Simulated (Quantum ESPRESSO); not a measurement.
**Magnetic state of CrSBr from several starts**

Aim: find out which collinear order of CrSBr costs least.

Method: PBE with U = 3.5 eV on Cr d (ortho-atomic projectors); plane waves with GBRV 1.5 PBE potentials, no spin-orbit coupling, in Quantum ESPRESSO 7.5.

**Measured values to reproduce.**

For CrSBr, layered orthorhombic van der Waals (vapour-grown plate-shaped single crystal, 5 K), “Spin waves and magnetic exchange Hamiltonian in CrSBr” (2022, arxiv:2204.12461) gives, by single crystal neutron diffraction refinement: moment (static ordered moment per Cr) 3.56 ± 0.02 μB [refined moment exceeds the spin-only 3 muB; authors attribute the excess to a small …].

### Step 1. The starting structure

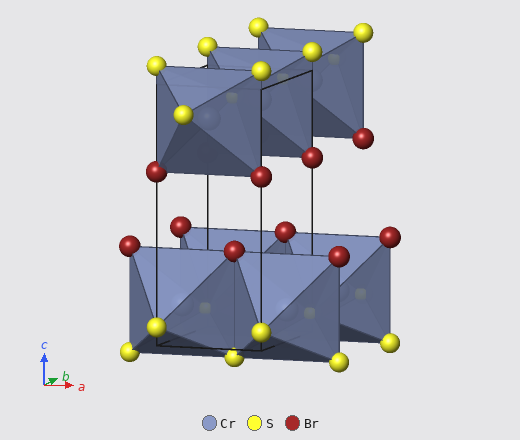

The starting structure, seen slightly off an axis (chromium light blue, sulfur yellow, bromine red). 1×2×1 cells are drawn. Some periodic images of atoms are drawn too.

Structure file:

```cif
data_structure
_symmetry_space_group_name_H-M 'P 1'
_symmetry_Int_Tables_number 1
_cell_length_a 3.5405
_cell_length_b 4.7555
_cell_length_c 8.3940
_cell_angle_alpha 90.000
_cell_angle_beta 90.000
_cell_angle_gamma 90.000
_cell_volume 141.33
loop_
_atom_site_label
_atom_site_type_symbol
_atom_site_fract_x
_atom_site_fract_y
_atom_site_fract_z
_atom_site_occupancy
Cr1 Cr 0.50000 0.00000 0.87874 1
Cr2 Cr 0.00000 0.50000 0.12126 1
S3 S 0.50000 0.50000 0.92950 1
S4 S 0.00000 0.00000 0.07050 1
Br5 Br 0.00000 0.00000 0.66596 1
Br6 Br 0.50000 0.50000 0.33404 1
```

The cell comes from Materials Project 2023-11-01, a database of computed structures, and need not be the stable phase.

### Step 2. Run 1 (ferro ++)

The signs are those of the starting moments on the seeded atoms, the atoms that are given a moment.

Contents of pw.in:

```
&CONTROL
  calculation = 'scf'
  prefix = 'pwscf'
  outdir = './tmp'
  pseudo_dir = './pseudo'
  disk_io = 'nowf'
/
&SYSTEM
  ibrav = 0
  celldm(1) = 8
  nat = 6
  ntyp = 3
  ecutwfc = 40
  ecutrho = 280
  nbnd = 40
  occupations = 'smearing'
  smearing = 'fd'
  degauss = 0.00734986
  nspin = 2
  starting_magnetization(1) = 0.2143
  starting_magnetization(2) = 0
  starting_magnetization(3) = 0
/
&ELECTRONS
  conv_thr = 1.2d-08
  electron_maxstep = 150
  mixing_beta = 0.3
/
ATOMIC_SPECIES
Cr     51.9961 cr_pbe_v1.5.uspp.F.UPF
S      32.0600 s_pbe_v1.4.uspp.F.UPF
Br     79.9040 br_pbe_v1.4.uspp.F.UPF
CELL_PARAMETERS alat
   0.8363115576062    0.0000000000000    0.0000000000000
   0.0000000000000    1.1233174237334    0.0000000000000
   0.0000000000000    0.0000000000000    1.9828051400013
ATOMIC_POSITIONS crystal
Cr      0.5000000000    0.0000000000    0.8787434000
Cr      0.0000000000    0.5000000000    0.1212566000
S       0.5000000000    0.5000000000    0.9295014300
S       0.0000000000    0.0000000000    0.0704985700
Br      0.0000000000    0.0000000000    0.6659578600
Br      0.5000000000    0.5000000000    0.3340421400
K_POINTS automatic
8 6 4 0 0 0
HUBBARD {ortho-atomic}
U Cr-3d 3.5000
```

Launch:

```bash
OMP_NUM_THREADS=1 mpirun -n 4 pw.x -nk 4 -in pw.in > pw.out
```

What it wrote:

```text
Program PWSCF v.7.5 starts

     Message from routine setup:
     using ibrav=0 with symmetry is DISCOURAGED, use correct ibrav instead

     K-points division:     npool     =       4
     Subspace diagonalization in iterative solution of the eigenvalue problem:

     G-vector sticks info
     --------------------
     sticks:   dense  smooth     PW     G-vecs:    dense   smooth      PW
     Sum        1329     771    233                75421    32697    5423

     Using Slab Decomposition

     bravais-lattice index     =            0
     lattice parameter (alat)  =       8.0000  a.u.
     unit-cell volume          =     953.7193 (a.u.)^3
     number of atoms/cell      =            6
     number of atomic types    =            3
     number of electrons       =        54.00
     number of Kohn-Sham states=           40
     kinetic-energy cutoff     =      40.0000  Ry
     charge density cutoff     =     280.0000  Ry
     scf convergence threshold =      1.2E-08
     mixing beta               =       0.3000
     number of iterations used =            8  plain     mixing
     Exchange-correlation=  SLA  PW   PBX  PBC
                           (   1   4   3   4   0   0   0)
     Hubbard projectors: ortho-atomic
     Hubbard parameters of DFT+U (Dudarev formulation) in eV:
     U(Cr-3d) =  3.5000

     Internal variables: lda_plus_u =T, lda_plus_u_kind = 0

     Internal variables: orbital_resolved =F, hub_pot_fix =F, apply_U = F

     celldm(1)=   8.000000  celldm(2)=   0.000000  celldm(3)=   0.000000
     celldm(4)=   0.000000  celldm(5)=   0.000000  celldm(6)=   0.000000

     crystal axes: (cart. coord. in units of alat)
               a(1) = (   0.836312   0.000000   0.000000 )
               a(2) = (   0.000000   1.123317   0.000000 )
               a(3) = (   0.000000   0.000000   1.982805 )

     reciprocal axes: (cart. coord. in units 2 pi/alat)
               b(1) = (  1.195727  0.000000  0.000000 )
               b(2) = (  0.000000  0.890220  0.000000 )
               b(3) = (  0.000000  0.000000  0.504336 )

     PseudoPot. # 1 for Cr read from file:
     cr_pbe_v1.5.uspp.F.UPF
     Pseudo is Ultrasoft + core correction, Zval = 14.0
     Generated by new atomic code, or converted to UPF format
     Using radial grid of  857 points,  6 beta functions with:
                l(1) =   0
                l(2) =   0
                l(3) =   1
                l(4) =   1
                l(5) =   2
                l(6) =   2
     Q(r) pseudized with  8 coefficients,  rinner =    0.950   0.950   0.950
                                                       0.950   0.950

     PseudoPot. # 2 for S  read from file:
     s_pbe_v1.4.uspp.F.UPF
     Pseudo is Ultrasoft + core correction, Zval =  6.0
     Generated by new atomic code, or converted to UPF format
     Using radial grid of  907 points,  6 beta functions with:
                l(1) =   0
                l(2) =   0
                l(3) =   1
                l(4) =   1
                l(5) =   2
                l(6) =   2
     Q(r) pseudized with  8 coefficients,  rinner =    1.300   1.300   1.300
                                                       1.300   1.300

     PseudoPot. # 3 for Br read from file:
     br_pbe_v1.4.uspp.F.UPF
     Pseudo is Ultrasoft + core correction, Zval =  7.0
     Generated by new atomic code, or converted to UPF format
     Using radial grid of  879 points,  6 beta functions with:
                l(1) =   0
                l(2) =   0
                l(3) =   1
                l(4) =   1
                l(5) =   2
                l(6) =   2
     Q(r) pseudized with  8 coefficients,  rinner =    1.100   1.100   1.100
                                                       1.100   1.100

     atomic species   valence    mass     pseudopotential
     Cr               14.00    51.99610     Cr( 1.00)
     S                 6.00    32.06000     S ( 1.00)
     Br                7.00    79.90400     Br( 1.00)

     Starting magnetic structure
     atomic species   magnetization
     Cr              0.214
     S               0.000
     Br              0.000

      8 Sym. Ops., with inversion, found ( 4 have fractional translation)

   Cartesian axes

     site n.     atom                  positions (alat units)
         1        Cr     tau(   1) = (   0.4181558   0.0000000   1.7423769  )
         2        Cr     tau(   2) = (   0.0000000   0.5616587   0.2404282  )
         3        S      tau(   3) = (   0.4181558   0.5616587   1.8430202  )
         4        S      tau(   4) = (   0.0000000   0.0000000   0.1397849  )
         5        Br     tau(   5) = (   0.0000000   0.0000000   1.3204647  )
         6        Br     tau(   6) = (   0.4181558   0.5616587   0.6623405  )

     number of k points=    60  Fermi-Dirac smearing, width (Ry)=  0.0073
                       cart. coord. in units 2pi/alat
        k(    1) = (   0.0000000   0.0000000   0.0000000), wk =   0.0052083
        k(    2) = (   0.0000000   0.0000000   0.1260840), wk =   0.0104167
        k(    3) = (   0.0000000   0.0000000  -0.2521680), wk =   0.0052083
        k(    4) = (   0.0000000   0.1483701   0.0000000), wk =   0.0104167
        k(    5) = (   0.0000000   0.1483701   0.1260840), wk =   0.0208333
        [... 55 further k-points ...]

     Dense  grid:    75421 G-vectors     FFT dimensions: (  36,  48,  90)

     Smooth grid:    32697 G-vectors     FFT dimensions: (  30,  40,  64)

     Check: negative core charge=   -0.000003
     Generating pointlists ...
     new r_m :   0.2331 (alat units)  1.8651 (a.u.) for type    1
     new r_m :   0.2331 (alat units)  1.8651 (a.u.) for type    2
     new r_m :   0.2450 (alat units)  1.9603 (a.u.) for type    3

     Initial potential from superposition of free atoms

     starting charge      51.9999, renormalised to      54.0000

     negative rho (up, down):  2.435E-03 1.570E-03

     STARTING HUBBARD OCCUPATIONS:

     =================== HUBBARD OCCUPATIONS ===================
     ------------------------ ATOM    1 ------------------------
     Tr[ns(  1)] (up, down, total) =   3.40000  0.00000  3.40000
     Atomic magnetic moment for atom   1 =   3.40000
     [... lines left out ...]
     ------------------------ ATOM    2 ------------------------
     Tr[ns(  2)] (up, down, total) =   3.40000  0.00000  3.40000
     Atomic magnetic moment for atom   2 =   3.40000
     [... lines left out ...]
     Number of occupied Hubbard levels =    6.8000

     Atomic wfc used for Hubbard projectors are orthogonalized

     Starting wfcs are   36 randomized atomic wfcs +    4 random wfcs

     Self-consistent Calculation

     iteration #  1     ecut=    40.00 Ry     beta= 0.30
     Davidson diagonalization with overlap
     ethr =  1.00E-02,  avg # of iterations =  5.6

     =================== HUBBARD OCCUPATIONS ===================
     ------------------------ ATOM    1 ------------------------
     Tr[ns(  1)] (up, down, total) =   3.58060  0.37062  3.95122
     Atomic magnetic moment for atom   1 =   3.20998
     [... lines left out ...]
     ------------------------ ATOM    2 ------------------------
     Tr[ns(  2)] (up, down, total) =   3.58060  0.37062  3.95122
     Atomic magnetic moment for atom   2 =   3.20998
     [... lines left out ...]
     Number of occupied Hubbard levels =    7.9024

     negative rho (up, down):  1.636E-03 2.538E-03

     total energy              =    -492.66167864 Ry
     estimated scf accuracy    <       1.17250896 Ry

     total magnetization       =     6.00 Bohr mag/cell
     absolute magnetization    =     6.94 Bohr mag/cell

     iteration #  2     ecut=    40.00 Ry     beta= 0.30
     Davidson diagonalization with overlap
     ethr =  2.17E-03,  avg # of iterations =  2.2

     negative rho (up, down):  8.647E-04 3.206E-03

     total energy              =    -492.90990164 Ry
     estimated scf accuracy    <       0.09172512 Ry

     total magnetization       =     6.01 Bohr mag/cell
     absolute magnetization    =     7.30 Bohr mag/cell

     iteration #  3     ecut=    40.00 Ry     beta= 0.30
     Davidson diagonalization with overlap
     ethr =  1.70E-04,  avg # of iterations =  5.9

     negative rho (up, down):  0.000E+00 4.748E-03

     total energy              =    -492.93421474 Ry
     estimated scf accuracy    <       0.03175182 Ry

     total magnetization       =     6.00 Bohr mag/cell
     absolute magnetization    =     7.28 Bohr mag/cell

     [... further iterations left out ...]

     iteration # 10     ecut=    40.00 Ry     beta= 0.30
     Davidson diagonalization with overlap
     ethr =  5.93E-09,  avg # of iterations =  2.2

     negative rho (up, down):  0.000E+00 7.868E-03

     total energy              =    -492.94507049 Ry
     estimated scf accuracy    <       0.00000046 Ry

     total magnetization       =     6.00 Bohr mag/cell
     absolute magnetization    =     7.45 Bohr mag/cell

     iteration # 11     ecut=    40.00 Ry     beta= 0.30
     Davidson diagonalization with overlap
     ethr =  8.48E-10,  avg # of iterations =  2.6

     negative rho (up, down):  0.000E+00 7.867E-03

     total energy              =    -492.94507124 Ry
     estimated scf accuracy    <       0.00000014 Ry

     total magnetization       =     6.00 Bohr mag/cell
     absolute magnetization    =     7.45 Bohr mag/cell

     iteration # 12     ecut=    40.00 Ry     beta= 0.30
     Davidson diagonalization with overlap
     ethr =  2.55E-10,  avg # of iterations =  2.2

     negative rho (up, down):  0.000E+00 7.868E-03

     total energy              =    -492.94507160 Ry
     estimated scf accuracy    <       0.00000002 Ry

     total magnetization       =     6.00 Bohr mag/cell
     absolute magnetization    =     7.45 Bohr mag/cell

     iteration # 13     ecut=    40.00 Ry     beta= 0.30
     Davidson diagonalization with overlap
     ethr =  4.53E-11,  avg # of iterations =  2.9

     negative rho (up, down):  0.000E+00 7.868E-03

     Magnetic moment per site  (integrated on atomic sphere of radius R)
     atom   1 (R=0.233)  charge= 11.8208  magn=  2.9535
     atom   2 (R=0.233)  charge= 11.8208  magn=  2.9535
     atom   3 (R=0.233)  charge=  4.1327  magn= -0.2076
     atom   4 (R=0.233)  charge=  4.1327  magn= -0.2076
     atom   5 (R=0.245)  charge=  4.7706  magn= -0.0593
     atom   6 (R=0.245)  charge=  4.7706  magn= -0.0593

     End of self-consistent calculation

     =================== HUBBARD OCCUPATIONS ===================
     ------------------------ ATOM    1 ------------------------
     Tr[ns(  1)] (up, down, total) =   3.84691  0.51099  4.35790
     Atomic magnetic moment for atom   1 =   3.33591
     [... lines left out ...]
     ------------------------ ATOM    2 ------------------------
     Tr[ns(  2)] (up, down, total) =   3.84691  0.51099  4.35790
     Atomic magnetic moment for atom   2 =   3.33591
     [... lines left out ...]
     Number of occupied Hubbard levels =    8.7158

     Number of k-points >= 100: set verbosity='high' to print the bands.

     the Fermi energy is     5.4508 ev

!    total energy              =    -492.94507186 Ry
     estimated scf accuracy    <          4.0E-09 Ry
     smearing contrib. (-TS)   =      -0.00022274 Ry
     internal energy E=F+TS    =    -492.94484912 Ry

     The total energy is F=E-TS. E is the sum of the following terms:
     one-electron contribution =    -395.70749036 Ry
     hartree contribution      =     213.23299424 Ry
     xc contribution           =    -114.39041462 Ry
     ewald contribution        =    -196.33329426 Ry
     Hubbard energy            =       0.25335588 Ry

     total magnetization       =     6.00 Bohr mag/cell
     absolute magnetization    =     7.45 Bohr mag/cell

     convergence has been achieved in  13 iterations

=------------------------------------------------------------------------------=
   JOB DONE.
=------------------------------------------------------------------------------=
```

Elapsed: 5.2 min, on 4 MPI ranks of AMD EPYC (Zen 3), shared host; peak memory 0.98 GiB.

Spin moment in the atom's sphere by atom:

```tsv
atom	spin moment in the atom's sphere (μB)
Cr1	2.95
Cr2	2.95
S3	-0.21
S4	-0.21
Br5	-0.06
Br6	-0.06
```

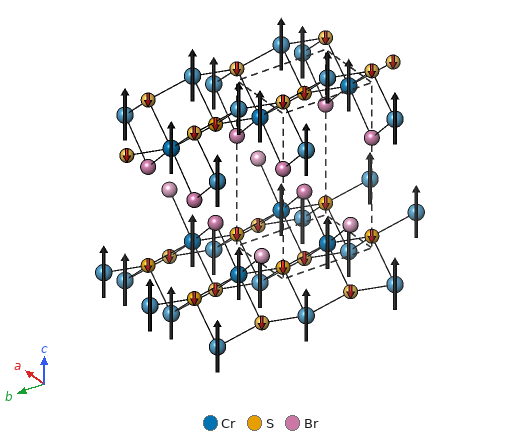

Spin moment in the atom's sphere as arrows, the longest 2.95 μB. Up and down stand for the sign. Arrows give size and sign along the axis of quantisation, drawn up and down the page. Each arrow also spans its atom, so small moments look longer than they are. The two directions have two colours. 1×2×1 cells are drawn. Some periodic images of atoms are drawn too.

This step gave:

- smearing term TS: 0.003031 eV
- magnetization: 6 μB
- absolute magnetization: 7.452 μB
- final state: ferromagnetic

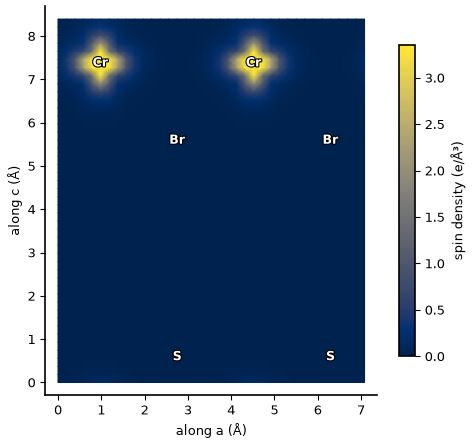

Spin density in the ac plane at fractional y = 0.000, with atoms of Cr and S and Br within 0.2 Å of it. The map starts off the cell's origin, so that atoms lie inside it.

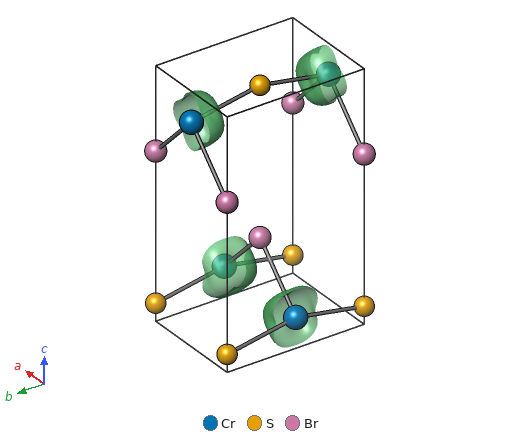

Surface of spin density = 0.23 e/Å³, which holds about 70 % of the integral of its size.

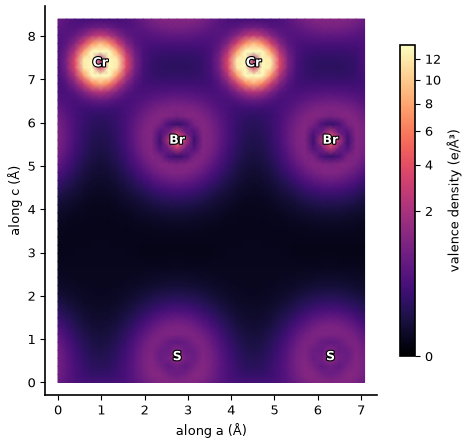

Valence density in the ac plane at fractional y = 0.000, with atoms of Cr and S and Br within 0.2 Å of it. It is the smooth field of the valence electrons, not physical close to the nuclei. The map starts off the cell's origin, so that atoms lie inside it. The colour scale is stretched toward low values.

(Part 1 of 3 ends here.)

[Logs and program files are shortened in this print: banners, set-up blocks, solver, clock and traceback lines can be left out without a mark of their own.]

[Logs are printed without paths, hosts, clocks, repeated set-up lines and the standing remarks that a program may print on its own settings, such as how far it seeks lower states.]

[Hosts, paths, dates, database ids (printed as entryN), source tags and the programs' standing remarks are cut or masked in the printed files.]

[Where a cell is said to come from a database of computed structures, the database is the Materials Project.]
